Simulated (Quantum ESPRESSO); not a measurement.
## BaFeO2F: parallel moments in the primitive cell

Wanted: the size of the moments of BaFeO2F in the parallel state.

Method: PBE with U = 2.7 eV on Fe d (ortho-atomic projectors); plane waves with GBRV 1.5 PBE potentials, no spin-orbit coupling, in Quantum ESPRESSO 7.5.

**1. Starting point**

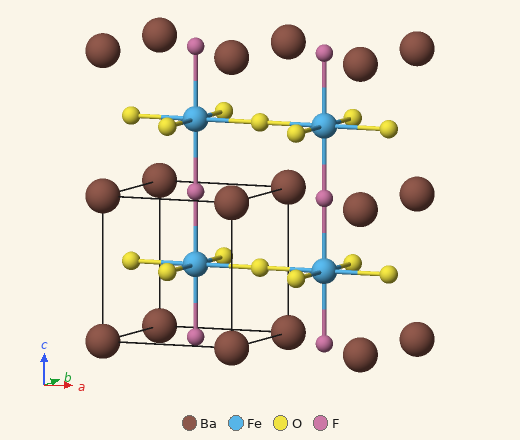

The starting structure, seen slightly off an axis (barium brown, iron blue, oxygen yellow, fluorine pink). 2×1×2 cells are drawn. Some periodic images of atoms are drawn too.

The cell comes from Materials Project 2023-11-01, a database of computed structures, and need not be the stable phase.

**2. Run 1, typed as ferro +**

The signs are those of the starting moments on the seeded atoms, the atoms that are given a moment.

ASE passes magmoms on as starting_magnetization. pw.x reads values of 1 or more as Bohr magnetons; where all are smaller, it reads them as fractions of the valence charge.

pw.py

```python
from ase import Atoms
from ase.calculators.espresso import Espresso, EspressoProfile

atoms = Atoms(['Ba', 'Fe', 'O', 'O', 'F'],
    cell=[[4.05412, 0.0, 0.0],
         [0.0, 4.05412, 0.0],
         [0.0, 0.0, 4.217938]],
    scaled_positions=[[0.0, 0.0, 0.0],
         [0.5, 0.5, 0.5],
         [0.5, 0.0, 0.5],
         [0.0, 0.5, 0.5],
         [0.5, 0.5, 0.0]],
    pbc=True,
    magmoms=[0.0, 4.0, 0.0, 0.0, 0.0])
input_data = {
    'control': {'calculation': 'scf', 'prefix': 'pwscf', 'outdir': './tmp', 'disk_io': 'nowf'},
    'system': {'ecutwfc': 40.0, 'ecutrho': 280.0, 'nbnd': 34, 'occupations': 'smearing', 'smearing': 'fd', 'degauss': 0.00367493, 'nspin': 2},
    'electrons': {'conv_thr': 1e-08, 'electron_maxstep': 150, 'mixing_beta': 0.3},
}
atoms.calc = Espresso(
    profile=EspressoProfile(command='mpirun -n 2 pw.x -nk 2', pseudo_dir='pseudo'),
    pseudopotentials={'Fe': 'fe_pbe_v1.5.uspp.F.UPF', 'F': 'f_pbe_v1.4.uspp.F.UPF', 'Ba': 'ba_pbe_v1.uspp.F.UPF', 'O': 'o_pbe_v1.2.uspp.F.UPF'},
    input_data=input_data,
    kpts=(6, 6, 6),
    koffset=(0, 0, 0),
    additional_cards=['HUBBARD {ortho-atomic}', 'U Fe-3d 2.7000'])
energy = atoms.get_potential_energy(force_consistent=True)
print(f'free energy: {energy:.6f} eV')
print('site moments (muB):', atoms.get_magnetic_moments().round(3))
```

On the command line:

```sh
OMP_NUM_THREADS=1 python3 pw.py > pw.log
```

The log of the run:

```text
AssertionError: ((2, 0), 40)
(pw.x finished, but the reader of ASE stopped at the Hubbard occupations in its output; the numbers below come from pw.x itself.)

--- espresso.pwo ---
Program PWSCF v.7.5 starts

Warning: card &CELL ignored
Warning: card &FCP ignored
Warning: card &RISM ignored

     Message from routine setup:
     using ibrav=0 with symmetry is DISCOURAGED, use correct ibrav instead

     K-points division:     npool     =       2
     Subspace diagonalization in iterative solution of the eigenvalue problem:

     G-vector sticks info
     --------------------
     sticks:   dense  smooth     PW     G-vecs:    dense   smooth      PW
     Sum        1313     749    233                37067    15989    2769

     Using Slab Decomposition

     bravais-lattice index     =            0
     lattice parameter (alat)  =       7.6612  a.u.
     unit-cell volume          =     467.8321 (a.u.)^3
     number of atoms/cell      =            5
     number of atomic types    =            4
     number of electrons       =        45.00
     number of Kohn-Sham states=           34
     kinetic-energy cutoff     =      40.0000  Ry
     charge density cutoff     =     280.0000  Ry
     scf convergence threshold =      1.0E-08
     mixing beta               =       0.3000
     number of iterations used =            8  plain     mixing
     Exchange-correlation=  SLA  PW   PBX  PBC
                           (   1   4   3   4   0   0   0)
     Hubbard projectors: ortho-atomic
     Hubbard parameters of DFT+U (Dudarev formulation) in eV:
     U(Fe-3d) =  2.7000

     Internal variables: lda_plus_u =T, lda_plus_u_kind = 0

     Internal variables: orbital_resolved =F, hub_pot_fix =F, apply_U = F

     celldm(1)=   7.661176  celldm(2)=   0.000000  celldm(3)=   0.000000
     celldm(4)=   0.000000  celldm(5)=   0.000000  celldm(6)=   0.000000

     crystal axes: (cart. coord. in units of alat)
               a(1) = (   1.000000   0.000000   0.000000 )
               a(2) = (   0.000000   1.000000   0.000000 )
               a(3) = (   0.000000   0.000000   1.040408 )

     reciprocal axes: (cart. coord. in units 2 pi/alat)
               b(1) = (  1.000000  0.000000  0.000000 )
               b(2) = (  0.000000  1.000000  0.000000 )
               b(3) = (  0.000000  0.000000  0.961162 )

     PseudoPot. # 1 for Ba read from file:
     ba_pbe_v1.uspp.F.UPF
     Pseudo is Ultrasoft + core correction, Zval = 10.0
     Generated by new atomic code, or converted to UPF format
     Using radial grid of  907 points,  7 beta functions with:
                l(1) =   0
                l(2) =   0
                l(3) =   1
                l(4) =   1
                l(5) =   2
                l(6) =   2
                l(7) =   3
     Q(r) pseudized with  6 coefficients,  rinner =    1.700   1.700   1.700
                                                       1.700   1.700   1.700
                                                       1.700

     PseudoPot. # 2 for Fe read from file:
     fe_pbe_v1.5.uspp.F.UPF
     Pseudo is Ultrasoft + core correction, Zval = 16.0
     Generated by new atomic code, or converted to UPF format
     Using radial grid of  861 points,  6 beta functions with:
                l(1) =   0
                l(2) =   0
                l(3) =   1
                l(4) =   1
                l(5) =   2
                l(6) =   2
     Q(r) pseudized with  8 coefficients,  rinner =    1.000   1.000   1.000
                                                       1.000   1.000

     PseudoPot. # 3 for O  read from file:
     o_pbe_v1.2.uspp.F.UPF
     Pseudo is Ultrasoft + core correction, Zval =  6.0
     Generated by new atomic code, or converted to UPF format
     Using radial grid of  737 points,  5 beta functions with:
                l(1) =   0
                l(2) =   0
                l(3) =   1
                l(4) =   1
                l(5) =   2
     Q(r) pseudized with  8 coefficients,  rinner =    0.900   0.900   0.900
                                                       0.900   0.900

     PseudoPot. # 4 for F  read from file:
     f_pbe_v1.4.uspp.F.UPF
     Pseudo is Ultrasoft, Zval =  7.0
     Generated by new atomic code, or converted to UPF format
     Using radial grid of  799 points,  4 beta functions with:
                l(1) =   0
                l(2) =   0
                l(3) =   1
                l(4) =   1
     Q(r) pseudized with  8 coefficients,  rinner =    0.950   0.950   0.950

     atomic species   valence    mass     pseudopotential
     Ba               10.00   137.32700     Ba( 1.00)
     Fe               16.00    55.84500     Fe( 1.00)
     O                 6.00    15.99900     O ( 1.00)
     F                 7.00    18.99840     F ( 1.00)

     Starting magnetic structure
     atomic species   magnetization
     Ba              0.000
     Fe              0.250
     O               0.000
     F               0.000

     16 Sym. Ops., with inversion, found

   Cartesian axes

     site n.     atom                  positions (alat units)
         1        Ba     tau(   1) = (   0.0000000   0.0000000   0.0000000  )
         2        Fe     tau(   2) = (   0.5000000   0.5000000   0.5202039  )
         3        O      tau(   3) = (   0.5000000   0.0000000   0.5202039  )
         4        O      tau(   4) = (   0.0000000   0.5000000   0.5202039  )
         5        F      tau(   5) = (   0.5000000   0.5000000   0.0000000  )

     number of k points=    40  Fermi-Dirac smearing, width (Ry)=  0.0037
                       cart. coord. in units 2pi/alat
        k(    1) = (   0.0000000   0.0000000   0.0000000), wk =   0.0046296
        k(    2) = (   0.0000000   0.0000000   0.1601936), wk =   0.0092593
        k(    3) = (   0.0000000   0.0000000   0.3203872), wk =   0.0092593
        k(    4) = (   0.0000000   0.0000000  -0.4805808), wk =   0.0046296
        k(    5) = (   0.0000000   0.1666667   0.0000000), wk =   0.0185185
        [... 35 further k-points ...]

     Dense  grid:    37067 G-vectors     FFT dimensions: (  45,  45,  45)

     Smooth grid:    15989 G-vectors     FFT dimensions: (  32,  32,  36)

     Check: negative core charge=   -0.000019
     Generating pointlists ...
     new r_m :   0.2917 (alat units)  2.2346 (a.u.) for type    1
     new r_m :   0.2063 (alat units)  1.5801 (a.u.) for type    2
     new r_m :   0.2063 (alat units)  1.5801 (a.u.) for type    3
     new r_m :   0.2146 (alat units)  1.6440 (a.u.) for type    4

     Initial potential from superposition of free atoms

     starting charge      43.9850, renormalised to      45.0000

     negative rho (up, down):  4.841E-02 4.842E-02

     STARTING HUBBARD OCCUPATIONS:

     =================== HUBBARD OCCUPATIONS ===================
     ------------------------ ATOM    2 ------------------------
     Tr[ns(  2)] (up, down, total) =   5.00000  0.00000  5.00000
     Atomic magnetic moment for atom   2 =   5.00000
     [... lines left out ...]
     Number of occupied Hubbard levels =    5.0000

     Atomic wfc used for Hubbard projectors are orthogonalized

     Starting wfcs are   38 randomized atomic wfcs

     Self-consistent Calculation

     iteration #  1     ecut=    40.00 Ry     beta= 0.30
     Davidson diagonalization with overlap
     ethr =  1.00E-02,  avg # of iterations =  5.2

     =================== HUBBARD OCCUPATIONS ===================
     ------------------------ ATOM    2 ------------------------
     Tr[ns(  2)] (up, down, total) =   4.96181  0.34814  5.30995
     Atomic magnetic moment for atom   2 =   4.61367
     [... lines left out ...]
     Number of occupied Hubbard levels =    5.3100

     negative rho (up, down):  4.689E-02 4.691E-02

     total energy              =    -433.91228240 Ry
     estimated scf accuracy    <       0.91403614 Ry

     total magnetization       =     5.00 Bohr mag/cell
     absolute magnetization    =     5.00 Bohr mag/cell

     iteration #  2     ecut=    40.00 Ry     beta= 0.30
     Davidson diagonalization with overlap
     ethr =  2.03E-03,  avg # of iterations =  2.2

     negative rho (up, down):  4.627E-02 4.630E-02

     total energy              =    -434.01482433 Ry
     estimated scf accuracy    <       0.63002846 Ry

     total magnetization       =     4.37 Bohr mag/cell
     absolute magnetization    =     4.37 Bohr mag/cell

     iteration #  3     ecut=    40.00 Ry     beta= 0.30
     Davidson diagonalization with overlap
     ethr =  1.40E-03,  avg # of iterations =  1.7

     negative rho (up, down):  4.531E-02 4.535E-02

     total energy              =    -434.11478434 Ry
     estimated scf accuracy    <       0.10444441 Ry

     total magnetization       =     4.93 Bohr mag/cell
     absolute magnetization    =     4.93 Bohr mag/cell

     [... further iterations left out ...]

     iteration #  9     ecut=    40.00 Ry     beta= 0.30
     Davidson diagonalization with overlap
     ethr =  2.10E-08,  avg # of iterations =  2.0

     negative rho (up, down):  4.380E-02 4.376E-02

     total energy              =    -434.12735544 Ry
     estimated scf accuracy    <       0.00002355 Ry

     total magnetization       =     4.75 Bohr mag/cell
     absolute magnetization    =     4.76 Bohr mag/cell

     iteration # 10     ecut=    40.00 Ry     beta= 0.30
     Davidson diagonalization with overlap
     ethr =  2.10E-08,  avg # of iterations =  2.0

     negative rho (up, down):  4.380E-02 4.376E-02

     total energy              =    -434.12735955 Ry
     estimated scf accuracy    <       0.00000021 Ry

     total magnetization       =     4.75 Bohr mag/cell
     absolute magnetization    =     4.76 Bohr mag/cell

     iteration # 11     ecut=    40.00 Ry     beta= 0.30
     Davidson diagonalization with overlap
     ethr =  4.72E-10,  avg # of iterations =  2.6

     negative rho (up, down):  4.381E-02 4.376E-02

     total energy              =    -434.12735958 Ry
     estimated scf accuracy    <       0.00000041 Ry

     total magnetization       =     4.75 Bohr mag/cell
     absolute magnetization    =     4.76 Bohr mag/cell

     iteration # 12     ecut=    40.00 Ry     beta= 0.30
     Davidson diagonalization with overlap
     ethr =  4.72E-10,  avg # of iterations =  2.0

     negative rho (up, down):  4.381E-02 4.376E-02

     Magnetic moment per site  (integrated on atomic sphere of radius R)
     atom   1 (R=0.292)  charge=  6.9120  magn=  0.0015
     atom   2 (R=0.206)  charge= 13.0803  magn=  3.8174
     atom   3 (R=0.206)  charge=  5.4917  magn=  0.2319
     atom   4 (R=0.206)  charge=  5.4917  magn=  0.2319
     atom   5 (R=0.215)  charge=  6.7234  magn=  0.0924

     End of self-consistent calculation

     =================== HUBBARD OCCUPATIONS ===================
     ------------------------ ATOM    2 ------------------------
     Tr[ns(  2)] (up, down, total) =   4.94329  0.85867  5.80197
     Atomic magnetic moment for atom   2 =   4.08462
     [... lines left out ...]
     Number of occupied Hubbard levels =    5.8020

     [... lines left out ...]
     the Fermi energy is    10.6516 ev

!    total energy              =    -434.12735970 Ry
     estimated scf accuracy    <          3.1E-09 Ry
     smearing contrib. (-TS)   =      -0.00062877 Ry
     internal energy E=F+TS    =    -434.12673093 Ry

     The total energy is F=E-TS. E is the sum of the following terms:
     one-electron contribution =    -232.23542417 Ry
     hartree contribution      =     140.70801406 Ry
     xc contribution           =     -81.05919038 Ry
     ewald contribution        =    -261.61533559 Ry
     Hubbard energy            =       0.07520516 Ry

     total magnetization       =     4.75 Bohr mag/cell
     absolute magnetization    =     4.76 Bohr mag/cell

     convergence has been achieved in  12 iterations

=------------------------------------------------------------------------------=
   JOB DONE.
=------------------------------------------------------------------------------=
```

It took 42 s on 2 MPI ranks of Intel Xeon Platinum 8488C (Sapphire Rapids), shared host; peak memory 0.61 GiB.

Spin moment in the atom's sphere by atom:

```csv
atom,spin moment in the atom's sphere (μB)
Ba1,0.00
Fe2,3.82
O3,0.23
O4,0.23
F5,0.09
```

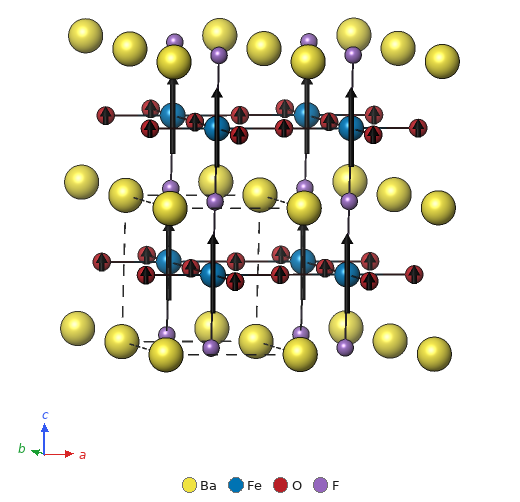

Spin moment in the atom's sphere as arrows, the longest 3.82 μB. Up and down stand for the sign. Arrows give size and sign along the axis of quantisation, drawn up and down the page. Each arrow also spans its atom, so small moments look longer than they are. 2×2×2 cells are drawn. Some periodic images of atoms are drawn too.

Numbers from this step:

```
smearing term TS       : 0.008555 eV
magnetization          : 4.748 μB
absolute magnetization : 4.76 μB
final state            : ferromagnetic
```

(Continued in part 2 of 2.)

[Logs and program files are shortened in this print: banners, set-up blocks, solver, clock and traceback lines can be left out without a mark of their own.]

[Logs are printed without paths, hosts, clocks, repeated set-up lines and the standing remarks that a program may print on its own settings, such as how far it seeks lower states.]

[Hosts, paths, dates, database ids (printed as entryN), source tags and the programs' standing remarks are cut or masked in the printed files.]

[Where a cell is said to come from a database of computed structures, the database is the Materials Project.]
